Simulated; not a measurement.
# YPt3: a trial structure relaxed, part 2 of 3

Aim: relax YPt3 from this start, Ni3Sn (D0_19) type (P6_3/mmc, No. 194), and see where it ends.

DFT PBE, scalar-relativistic, plane waves, PAW. Earlier steps stand in the parts before.

### Step 3. Coarse relaxation (candidate A)

Contents of input.yaml:

```yaml
crystal:
  lattice:
    - [5.813163088, 0.0, 0.0]
    - [-2.906581544, 5.0343469106, 0.0]
    - [0.0, 0.0, 4.6659603045]
  atoms:
    - { symbol: "Y", position: [0.3333333333, 0.6666666667, 0.25] }
    - { symbol: "Y", position: [0.6666666667, 0.3333333333, 0.75] }
    - { symbol: Pt, position: [0.833, 0.666, 0.25] }
    - { symbol: Pt, position: [0.167, 0.833, 0.75] }
    - { symbol: Pt, position: [0.334, 0.167, 0.25] }
    - { symbol: Pt, position: [0.167, 0.334, 0.75] }
    - { symbol: Pt, position: [0.833, 0.167, 0.25] }
    - { symbol: Pt, position: [0.666, 0.833, 0.75] }
basis:
  ecutwfc: 420
kpoints:
  mp_grid: { grid: [3, 3, 4] }
hamiltonian:
  xc: pbe
scf:
  occupations: { method: gaussian, width: 0.1 }
  lower_state_search: "off"
output:
  forces: true
  stress: true
  eigenvalues: true
relax:
  adjacent_minimum: "off"
  f_tol: 0.04
  max_steps: 70
  cell: { stress_tol: 0.4 }
```

Run with:

```
> dft run input.yaml --threads 1 --pin off --max-ram 2560MiB --backend cpu --events-out ev --progress --plain --runs-dir out
```

The program printed:

```text
Warning: RAYON_NUM_THREADS=1 ignored (pool sized by the plan → 1); use --threads N
Engine: dft, x86_64-unknown-linux-gnu
Pseudopotentials: kind: paw
Pseudopotential: Y, paw, valence charge 11, recommended cutoff 420 eV (normal), Y.paw
Pseudopotential: Pt, paw, valence charge 18, recommended cutoff 420 eV (normal), Pt.paw
Functional definition: PBE
  parameter kappa = 0.804
  parameter beta = 0.06672455060314922
  exchange = pbe_x(kappa = kappa, mu = beta*pi^2/3)
  correlation = pbe_c(beta = beta)
Crystal: 8 atoms, lattice volume = 136.552 Å³
Basis set: ecut = 420 eV, 2691 PW (Γ), exchange–correlation on 80×80×64 points (8 copies of the dense FFT grid, shifted against one another)
Bands: 78, of which v1, the nominal top of the filled ones, is band 65 counted from 1 (64 counted from 0)
Symmetry: 24 space group operations
Space group: P63/mmc (ITA 194), of the structure as read, at distance tolerance 5.1e-5 Å
k-points: 9 of 36
Non-local potential: Y, projectors of the file, l = 0: 3, l = 1: 2, l = 2: 2, l = 3: 1
Non-local potential: Pt, projectors of the file, l = 0: 3, l = 1: 2, l = 2: 2, l = 3: 1
PAW form: soft (Blöchl's): semilocal exchange-correlation on the pseudo side does not see the compensation charge
PAW one-centre angular grid: Y, 590 points (default); XC on 64 Gauss nodes
PAW one-centre angular grid: Pt, 590 points (default); XC on 64 Gauss nodes
Initial density: superposition of atomic densities (neutral atoms: chi_scale 0, normalization atom), corrected by the library's trained network
Initial wavefunctions: pseudopotential atomic-orbital guess
Functional: x = pbe(κ = 0.804, μ = 0.2195149727645171), c = pbe(β = 0.06672455060314922)
SCF iter   1: F=—  HF=-82842.788583 eV  |F-HF|=—  |Δ(HF+E_count)|=         —  Δρ=5.71e-3  dr2=3.37e-2  ethr=1.77e-3  ⟨swp⟩=5.3  Hψ=2219  notcnv=0  defer=15
preconditioner: auto → Kerker (q_TF=auto, 2.706 Å⁻¹)  [metal: Δε(μ)=0.018 eV  Ē_g=9.532 eV  σ=0.100 eV  W_gap=0.10  n_scr=46 (ndim 8)  ℏωp=28.1 eV  f_vac=0.000  D(μ)=4.76/eV (n_scr^D=32)]
SCF iter   2: F=—  HF=-82842.791802 eV  |F-HF|=—  |Δ(HF+E_count)|=   3.22e-3  Δρ=3.17e-3  dr2=1.25e-2  ethr=2.59e-5  ⟨swp⟩=1.9  Hψ=959  notcnv=0  defer=17
SCF iter   3: F=—  HF=-82842.791012 eV  |F-HF|=—  |Δ(HF+E_count)|=   7.90e-4  Δρ=4.57e-4  dr2=5.37e-4  ethr=9.62e-6  ⟨swp⟩=2.0  Hψ=908  notcnv=0  defer=17
SCF iter   4: F=—  HF=-82842.790898 eV  |F-HF|=—  |Δ(HF+E_count)|=   1.14e-4  Δρ=1.36e-4  dr2=7.14e-5  ethr=4.13e-7  ⟨swp⟩=2.0  Hψ=903  notcnv=0  defer=17
SCF iter   5: F=—  HF=-82842.790850 eV  |F-HF|=—  |Δ(HF+E_count)|=   4.81e-5  Δρ=4.43e-5  dr2=1.34e-6  ethr=5.49e-8  ⟨swp⟩=2.0  Hψ=923  notcnv=0  defer=17
SCF iter   6: F=-82842.790850 eV  HF=-82842.790850 eV  |F-HF|=7.42e-10  |Δ(HF+E_count)|=   4.94e-7  Δρ=7.47e-6  dr2=5.30e-8  ethr=7.69e-11  ⟨swp⟩=7.1  Hψ=2951  notcnv=0
SCF 1 converged in 6 iterations: F = -82842.790850 eV  dr2 = 5.30e-8
relax step   1: F+E_penalty+E_count = -82842.79085036 eV  Δ(F+E_penalty+E_count) = +0.000e0 eV  max|allowed force component| = 9.792e-1 eV/Å  Δτ_max = 0.0000 Å  P = +6.474 GPa  Ω = 136.552 Å³  (6 SCF iters, dr2 threshold 1.00e-7 eV, accepted)
Crystal: 8 atoms, lattice volume = 147.064 Å³
Basis set: ecut = 420 eV, 2849 PW (Γ), exchange–correlation on 80×80×64 points (8 copies of the dense FFT grid, shifted against one another)
Initial density: handed on by an earlier stage of this run
Initial wavefunctions: those handed on with the density
iter 1 solved again at ethr=6.42e-4 eV; its pass at ethr=3.10e-3 eV (dr2=8.34e-1 eV) is discarded
SCF iter   1: F=—  HF=-82843.106539 eV  |F-HF|=—  |Δ(HF+E_count)|=         —  Δρ=2.16e-2  dr2=8.42e-1  ethr=6.42e-4  ⟨swp⟩=1.3  Hψ=2985  notcnv=0
preconditioner: auto → Kerker (q_TF=auto, 2.673 Å⁻¹)  [metal: Δε(μ)=0.060 eV  Ē_g=9.260 eV  σ=0.100 eV  W_gap=0.32  n_scr=46 (ndim 8)  ℏωp=27.0 eV  f_vac=0.000  D(μ)=5.25/eV (n_scr^D=44)]
SCF iter   2: F=—  HF=-82843.001767 eV  |F-HF|=—  |Δ(HF+E_count)|=   1.05e-1  Δρ=1.21e-2  dr2=3.21e-1  ethr=6.42e-4  ⟨swp⟩=1.1  Hψ=704  notcnv=0
SCF iter   3: F=—  HF=-82842.935081 eV  |F-HF|=—  |Δ(HF+E_count)|=   6.67e-2  Δρ=2.14e-3  dr2=1.52e-2  ethr=2.47e-4  ⟨swp⟩=2.0  Hψ=1022  notcnv=0
SCF iter   4: F=—  HF=-82842.930887 eV  |F-HF|=—  |Δ(HF+E_count)|=   4.19e-3  Δρ=5.66e-4  dr2=7.20e-4  ethr=1.17e-5  ⟨swp⟩=2.3  Hψ=1002  notcnv=0  defer=1
SCF iter   5: F=—  HF=-82842.930862 eV  |F-HF|=—  |Δ(HF+E_count)|=   2.56e-5  Δρ=1.32e-4  dr2=2.43e-5  ethr=5.54e-7  ⟨swp⟩=2.0  Hψ=981  notcnv=0  defer=1
SCF iter   6: F=—  HF=-82842.930862 eV  |F-HF|=—  |Δ(HF+E_count)|=   9.30e-7  Δρ=2.58e-5  dr2=1.03e-6  ethr=1.87e-8  ⟨swp⟩=2.2  Hψ=1000  notcnv=0  defer=1
SCF iter   7: F=-82842.930862 eV  HF=-82842.930863 eV  |F-HF|=7.13e-9  |Δ(HF+E_count)|=   3.38e-8  Δρ=5.86e-6  dr2=4.40e-8  ethr=6.15e-10  ⟨swp⟩=5.3  Hψ=2520  notcnv=0
SCF 2 converged in 7 iterations: F = -82842.930862 eV  dr2 = 4.40e-8
relax step   2: F+E_penalty+E_count = -82842.93086250 eV  Δ(F+E_penalty+E_count) = -1.400e-1 eV  max|allowed force component| = 6.514e-1 eV/Å  Δτ_max = 0.1092 Å  P = -4.527 GPa  Ω = 147.064 Å³  energy of the carried Pulay correction = -3.098e-3 eV  (7 SCF iters, dr2 threshold 8.00e-7 eV, accepted)
Crystal: 8 atoms, lattice volume = 142.775 Å³
Basis set: ecut = 420 eV, 2813 PW (Γ), exchange–correlation on 80×80×64 points (8 copies of the dense FFT grid, shifted against one another)
iter 1 solved again at ethr=1.00e-4 eV; its pass at ethr=3.10e-3 eV (dr2=1.30e-1 eV) is discarded
SCF iter   1: F=—  HF=-82843.140878 eV  |F-HF|=—  |Δ(HF+E_count)|=         —  Δρ=8.98e-3  dr2=1.28e-1  ethr=1.00e-4  ⟨swp⟩=1.6  Hψ=2885  notcnv=0
preconditioner: auto → Kerker (q_TF=auto, 2.686 Å⁻¹)  [metal: Δε(μ)=0.041 eV  Ē_g=9.242 eV  σ=0.100 eV  W_gap=0.22  n_scr=46 (ndim 8)  ℏωp=27.4 eV  f_vac=0.000  D(μ)=3.90/eV (n_scr^D=26)]
SCF iter   2: F=—  HF=-82843.124261 eV  |F-HF|=—  |Δ(HF+E_count)|=   1.66e-2  Δρ=4.97e-3  dr2=4.74e-2  ethr=9.87e-5  ⟨swp⟩=1.0  Hψ=702  notcnv=0
SCF iter   3: F=—  HF=-82843.114367 eV  |F-HF|=—  |Δ(HF+E_count)|=   9.89e-3  Δρ=8.37e-4  dr2=2.34e-3  ethr=3.64e-5  ⟨swp⟩=2.1  Hψ=888  notcnv=0
SCF iter   4: F=—  HF=-82843.113725 eV  |F-HF|=—  |Δ(HF+E_count)|=   6.42e-4  Δρ=2.29e-4  dr2=9.59e-5  ethr=1.80e-6  ⟨swp⟩=2.0  Hψ=974  notcnv=0
SCF iter   5: F=—  HF=-82843.113730 eV  |F-HF|=—  |Δ(HF+E_count)|=   4.36e-6  Δρ=5.44e-5  dr2=4.32e-6  ethr=7.37e-8  ⟨swp⟩=2.0  Hψ=963  notcnv=0
SCF iter   6: F=-82843.113729 eV  HF=-82843.113729 eV  |F-HF|=1.42e-8  |Δ(HF+E_count)|=   3.95e-7  Δρ=1.08e-5  dr2=1.53e-7  ethr=6.15e-10  ⟨swp⟩=6.0  Hψ=2584  notcnv=0
SCF 3 converged in 6 iterations: F = -82843.113729 eV  dr2 = 1.53e-7
relax step   3: F+E_penalty+E_count = -82843.11372920 eV  Δ(F+E_penalty+E_count) = -1.829e-1 eV  max|allowed force component| = 3.606e-2 eV/Å  Δτ_max = 0.0461 Å  P = -1.377 GPa  Ω = 142.775 Å³  energy of the carried Pulay correction = -1.862e-3 eV  (6 SCF iters, dr2 threshold 8.00e-7 eV, accepted)
[... 12 lines left out ...]
relax step   4: F+E_penalty+E_count = -82843.12198689 eV  Δ(F+E_penalty+E_count) = -8.258e-3 eV  max|allowed force component| = 4.112e-2 eV/Å  Δτ_max = 0.0032 Å  P = +0.141 GPa  Ω = 141.441 Å³  energy of the carried Pulay correction = -1.470e-3 eV  (6 SCF iters, dr2 threshold 8.00e-7 eV, accepted)
[... 12 lines left out ...]
relax step   5: F+E_penalty+E_count = -82843.12267355 eV  Δ(F+E_penalty+E_count) = -6.867e-4 eV  max|allowed force component| = 8.893e-3 eV/Å  Δτ_max = 0.0029 Å  P = -0.007 GPa  Ω = 141.531 Å³  energy of the carried Pulay correction = -1.497e-3 eV  (6 SCF iters, dr2 threshold 1.06e-7 eV, accepted)
Basis set: ecut = 420 eV, 2765 PW (Γ), exchange–correlation on 80×80×72 points (8 copies of the dense FFT grid, shifted against one another)
Initial wavefunctions: pseudopotential atomic-orbital guess (no wavefunctions were taken with the density)
iter 1 solved again at ethr=5.35e-8 eV; its pass at ethr=3.10e-3 eV (dr2=6.96e-5 eV) is discarded
SCF iter   1: F=—  HF=-82843.123900 eV  |F-HF|=—  |Δ(HF+E_count)|=         —  Δρ=1.02e-4  dr2=1.42e-6  ethr=5.35e-8  ⟨swp⟩=3.0  Hψ=3852  notcnv=0
preconditioner: auto → Resta (q_TF=auto, 2.690 Å⁻¹)  ε∞=9.7  [insulator: Δε(μ)=0.104 eV  Ē_g=9.328 eV  σ=0.100 eV  W_gap=0.51  n_scr=46 (ndim 8)  ℏωp=27.6 eV  f_vac=0.000  D(μ)=3.11/eV (n_scr^D=20)  ε∞_Penn≈9.7]
SCF iter   2: F=—  HF=-82843.123931 eV  |F-HF|=—  |Δ(HF+E_count)|=   3.13e-5  Δρ=5.19e-5  dr2=3.38e-7  ethr=1.09e-9  ⟨swp⟩=2.3  Hψ=1100  notcnv=0
iter 3 did not close the SCF: its close was put off for the readings that it lacked (scf_convergence_deferred on its scf_iter line)
SCF iter   3: F=-82843.123937 eV  HF=-82843.123937 eV  |F-HF|=1.29e-8  |Δ(HF+E_count)|=   5.93e-6  Δρ=2.80e-6  dr2=1.51e-9  ethr=2.60e-10  ⟨swp⟩=2.4  Hψ=1247  notcnv=0
iter 4 did not close the SCF: its close was put off for the readings that it lacked (scf_convergence_deferred on its scf_iter line)
SCF iter   4: F=-82843.123937 eV  HF=-82843.123937 eV  |F-HF|=7.28e-11  |Δ(HF+E_count)|=   1.29e-8  Δρ=3.84e-7  dr2=6.31e-11  ethr=1.16e-12  ⟨swp⟩=2.0  Hψ=1276  notcnv=0
iter 5 did not close the SCF: its close was put off for the readings that it lacked (scf_convergence_deferred on its scf_iter line)
SCF iter   5: F=-82843.123937 eV  HF=-82843.123937 eV  |F-HF|=5.82e-11  |Δ(HF+E_count)|=  1.02e-10  Δρ=5.42e-8  dr2=3.07e-12  ethr=1.00e-12  ⟨swp⟩=1.0  Hψ=702  notcnv=0
iter 6 did not close the SCF: its close was put off for the readings that it lacked (scf_convergence_deferred on its scf_iter line)
SCF iter   6: F=-82843.123937 eV  HF=-82843.123937 eV  |F-HF|=4.37e-11  |Δ(HF+E_count)|=  2.91e-11  Δρ=9.44e-9  dr2=1.01e-13  ethr=1.00e-12  ⟨swp⟩=1.0  Hψ=702  notcnv=0
SCF iter   7: F=-82843.123937 eV  HF=-82843.123937 eV  |F-HF|=2.91e-11  |Δ(HF+E_count)|=  2.91e-11  Δρ=1.91e-9  dr2=5.51e-15  ethr=1.00e-12  ⟨swp⟩=1.0  Hψ=1440  notcnv=0
SCF 6 converged in 7 iterations: F = -82843.123937 eV  dr2 = 5.51e-15
relax step   6: F+E_penalty+E_count = -82843.12393725 eV  Δ(F+E_penalty+E_count) = -1.264e-3 eV  max|allowed force component| = 8.761e-3 eV/Å  Δτ_max = 0.0000 Å  P = -0.011 GPa  Ω = 141.531 Å³  stress off target by 4.17e-2 GPa  SCF on the basis re-selected at this cell (its energy is not comparable with the rows above)  (7 SCF iters)
basis re-selected at this cell: Δ(F+E_penalty+E_count) = -1.264e-3 eV, ΔP = -0.004 GPa vs the last step (what re-selecting the basis moved, of the pressure what is left beyond the Pulay correction that the steps carried, after the strain that the cell walked since its last selection, with what the two solves' SCF thresholds leave and, on support functions, any second-order correction that the steps lacked; it is no measure of the basis error at this ecutwfc). The dense FFT grid was sized anew with the basis: this SCF ran on 40×40×36 points, the steps before it on 40×40×32, so part of this shift can come from that change (see relax.cell in the input reference). This SCF's stress stands 4.17e-2 GPa from its target on what of the cell is left free (relax.cell.stress_tol is 4.00e-1 GPa) and its largest allowed force component is 8.76e-3 eV/Å (relax.f_tol is 4.00e-2 eV/Å): within both
SCF converged after 7 iterations
Free energy (F): -82843.123937 eV
Harris-Foulkes:  -82843.123937 eV  (|F-HF|=2.91e-11)
Internal energy: -82843.108366 eV  (E = F + TS)
E sigma→0 (E₀):  -82843.116151 eV
Entropy (-TS):   -0.015571 eV (-1.946 meV/atom)
Fermi energy:    18.762565 eV
--- Per-component energies (eV) ---
  E_band       = -1222.773953
  E_kinetic    = 4446.244445
  E_local      = -11522.761601  (includes V_loc(G=0)·N_el)
  E_nonlocal   = 1297.815760
  E_hartree    = 4310.102623
  E_xc         = -1922.998619
  E_vxc        = -2222.435057  (∫ρ·V_xc dr)
  E_paw        = -62376.184288  (= ΣΔE_a)
  E_vpaw       = -1841.843942  (= ΣTr[D̂ρ^β])
  E_aug_tail   = 0.001200  (compensation charges beyond the density's cutoff)
  E_ewald      = -17075.327886
  E_smearing   = -0.015571  (= −TS)
  E_closure    = -0.000000  (closes the sum)
  Σ components = -82843.123937   (vs F -82843.123937, Δ=0.00e0)
--- Forces (eV/Å), atoms counted from 1 ---
  atom   1  Y     -0.00000000    -0.00000000     0.00000000
  atom   2  Y      0.00000000     0.00000000    -0.00000000
  atom   3  Pt     0.00000000    -0.00876081     0.00000000
  atom   4  Pt     0.00758708    -0.00438040     0.00000000
  atom   5  Pt     0.00758708     0.00438040    -0.00000000
  atom   6  Pt     0.00000000     0.00876081    -0.00000000
  atom   7  Pt    -0.00758708     0.00438040    -0.00000000
  atom   8  Pt    -0.00758708    -0.00438040     0.00000000
  max |Σ_I F_I| component: 1.39e-17 eV/Å
--- Stress (GPa, compression-positive) ---
        0.004357       0.000000       0.000000
        0.000000       0.004357       0.000000
        0.000000       0.000000      -0.041738
  P = ⅓ Tr σ = -0.0110 GPa (-0.110 kbar)
--- Band table (eV; the first three rows and the last of 9) ---
  k-point 0: bands = ["-79.0881", "-79.0777", "-79.0762", "-79.0762", "-79.0710", "-79.0710", "-33.4707", "-33.4335", "-33.4014", "-33.4014", "-33.3902", "-33.3902", "-33.3461", "-33.3232", "-33.2763", "-33.2763", "-33.2648", "-33.2461", "-33.2461", "-33.2431", "-33.2431", "-33.1835", "-33.1835", "-33.1567", "-22.5578", "-22.5465", "-2.7285", "-2.7285", "-2.6812", "-2.6612", "-2.6612", "-2.6083", "10.7357", "13.0759", "13.5748", "13.5748", "13.6627", "13.6627", "13.7091", "13.9980", "14.3537", "14.3728", "14.3728", "15.7385", "15.8894", "15.9162", "15.9162", "16.1629", "16.1629", "16.4982", "16.7231", "16.7231", "16.7843", "16.7843", "17.2086", "17.2086", "17.2310", "17.2310", "17.5370", "17.5370", "18.3548", "18.6346", "18.7924", "18.8352", "19.0086", "19.5855", "20.7797", "20.7797", "21.0564", "21.0564", "22.7275", "22.7275", "23.5108", "23.5108", "24.0960", "25.1086", "25.1086", "25.1355"]
  k-point 1: bands = ["-79.0866", "-79.0792", "-79.0754", "-79.0754", "-79.0717", "-79.0717", "-33.4674", "-33.4439", "-33.4099", "-33.4099", "-33.3989", "-33.3989", "-33.3147", "-33.3137", "-33.2734", "-33.2520", "-33.2520", "-33.2461", "-33.2461", "-33.2450", "-33.2450", "-33.1885", "-33.1885", "-33.1826", "-22.5555", "-22.5476", "-2.7158", "-2.7158", "-2.6804", "-2.6679", "-2.6679", "-2.6306", "11.2701", "12.9464", "13.2429", "13.2429", "13.7688", "13.7822", "13.7822", "13.8569", "14.8360", "14.8383", "14.8383", "14.9301", "14.9301", "15.1138", "16.0834", "16.3582", "16.4370", "16.4370", "16.6056", "16.6056", "16.8242", "16.8242", "17.0664", "17.0664", "17.5068", "17.6922", "17.6922", "18.2116", "18.6355", "18.6355", "18.8319", "18.9785", "19.4349", "19.5339", "20.6465", "20.6465", "21.0967", "21.0967", "22.1954", "22.1954", "22.3219", "22.3219", "24.5284", "24.7053", "24.7053", "24.8098"]
  k-point 2: bands = ["-79.0829", "-79.0829", "-79.0736", "-79.0736", "-79.0736", "-79.0736", "-33.4581", "-33.4581", "-33.4119", "-33.4119", "-33.4119", "-33.4119", "-33.2941", "-33.2941", "-33.2467", "-33.2467", "-33.2467", "-33.2467", "-33.2461", "-33.2461", "-33.2116", "-33.2116", "-33.2116", "-33.2116", "-22.5509", "-22.5509", "-2.6888", "-2.6888", "-2.6888", "-2.6888", "-2.6662", "-2.6662", "12.3884", "12.3884", "13.4485", "13.4485", "13.4485", "13.4485", "13.9176", "13.9176", "14.6519", "14.6519", "14.6519", "14.6519", "14.6862", "14.6862", "16.3308", "16.3308", "16.4375", "16.4375", "16.4375", "16.4375", "17.0262", "17.0262", "17.5876", "17.5876", "17.5876", "17.5876", "18.3161", "18.3161", "18.3161", "18.3161", "18.9054", "18.9054", "20.2789", "20.2789", "20.8871", "20.8871", "20.8871", "20.8871", "21.4858", "21.4858", "21.4858", "21.4858", "23.6928", "23.6928", "24.9603", "24.9603"]
  k-point 8: bands = ["-79.0803", "-79.0803", "-79.0761", "-79.0761", "-79.0736", "-79.0736", "-33.4046", "-33.4046", "-33.3956", "-33.3956", "-33.3925", "-33.3925", "-33.3159", "-33.3159", "-33.3041", "-33.3041", "-33.2672", "-33.2672", "-33.2362", "-33.2362", "-33.2157", "-33.2157", "-33.2089", "-33.2089", "-22.5471", "-22.5471", "-2.7558", "-2.7558", "-2.7277", "-2.7277", "-2.6361", "-2.6361", "13.5047", "13.5047", "14.0048", "14.0048", "14.3826", "14.3826", "14.8247", "14.8247", "15.0256", "15.0256", "15.2667", "15.2667", "15.3042", "15.3042", "15.4900", "15.4900", "15.8339", "15.8339", "16.0332", "16.0332", "16.3010", "16.3010", "16.5222", "16.5222", "17.0190", "17.0190", "17.4647", "17.4647", "17.6507", "17.6507", "17.9018", "17.9018", "18.5097", "18.5097", "19.1100", "19.1100", "21.5141", "21.5141", "22.2674", "22.2674", "23.3576", "23.3576", "23.6585", "23.6585", "23.8561", "23.8561"]
--- Relaxed structure (5 steps of the walk, 5 accepted, 1 SCFs on fresh bases) ---
  F+E_penalty+E_count = -82843.12393725 eV   max|allowed force component| = 8.761e-3 eV/Å   (the final SCF, on the basis selected at the relaxed cell)
  cell:  # Å, volume = 141.5314 Å³
    - [5.809261342089283, 0.0, 7.247132075295036e-34]
    - [-2.9046306710446417, 5.030967899472201, 3.4644300605800993e-18]
    - [5.81694166716752e-34, 3.210921580796864e-18, 4.842620520443422]
  atoms:
    - { symbol: Y, position: [0.33333333333333337, 0.6666666666666669, 0.25] }
    - { symbol: Y, position: [0.666666666666667, 0.3333333333333334, 0.75] }
    - { symbol: Pt, position: [0.8386456000531864, 0.6772912001063729, 0.25] }
    - { symbol: Pt, position: [0.1613543999468136, 0.8386456000531862, 0.75] }
    - { symbol: Pt, position: [0.32270879989362744, 0.16135439994681372, 0.25] }
    - { symbol: Pt, position: [0.16135439994681372, 0.32270879989362744, 0.75] }
    - { symbol: Pt, position: [0.8386456000531864, 0.16135439994681372, 0.25] }
    - { symbol: Pt, position: [0.6772912001063727, 0.8386456000531862, 0.75] }
```

It took 36 s on 1 thread of Intel Xeon 6975P-C (Granite Rapids), shared host; peak memory 0.47 GiB.

Step by step:

| step | energy from step 1 (eV/cell) | largest force component (eV/Å) | pressure (GPa) | volume (Å³) |
| --- | --- | --- | --- | --- |
| 1 | 0.0000 | 0.9792 | 6.47 | 136.55 |
| 2 | -0.1400 | 0.6514 | -4.53 | 147.06 |
| 3 | -0.3229 | 0.0361 | -1.38 | 142.78 |
| 4 | -0.3311 | 0.0411 | 0.14 | 141.44 |
| 5 | -0.3318 | 0.0089 | -0.01 | 141.53 |
| 6 | -0.3331 | 0.0088 | -0.01 | 141.53 |

Step 1 is the start. Step 6 repeats the geometry before it on a plane-wave basis chosen anew for that cell, so its energy need not be comparable with the rows above.

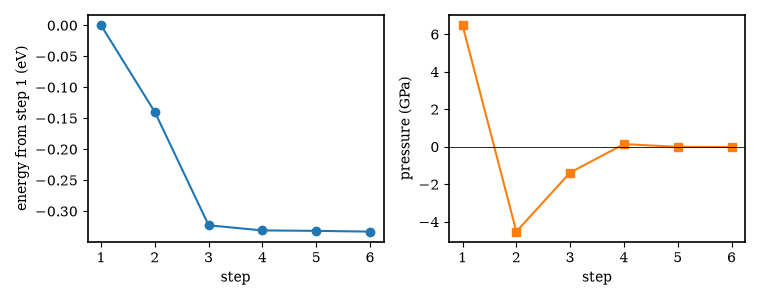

Energy and pressure along the relaxation.

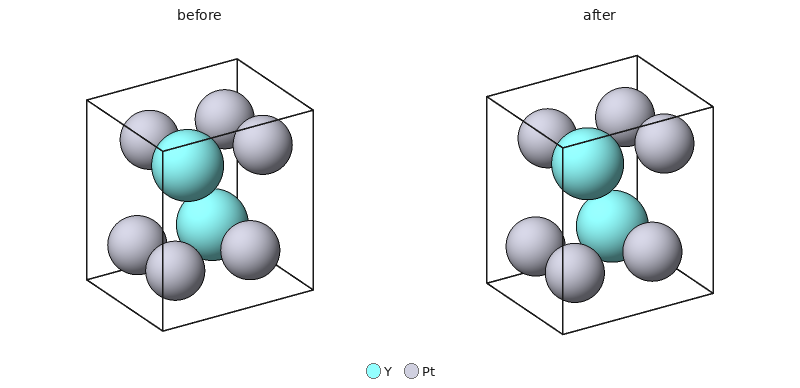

Before and after, at one scale.

|  | before | after | change |
| --- | --- | --- | --- |
| a (Å) | 5.813 | 5.809 | -0.1 % |
| b (Å) | 5.813 | 5.809 | -0.1 % |
| c (Å) | 4.666 | 4.843 | +3.8 % |
| volume (Å³/atom) | 17.07 | 17.69 | +3.6 % |
| shortest distance (Å) | 2.872 | 2.812 | -2.1 % |
| space group (0.01 Å) | P6_3/mmc | P6_3/mmc | same |

Forces and stress were held to the start's 24 operations: a distortion of lower symmetry was not tested.

(Part 2 of 3 ends here.)
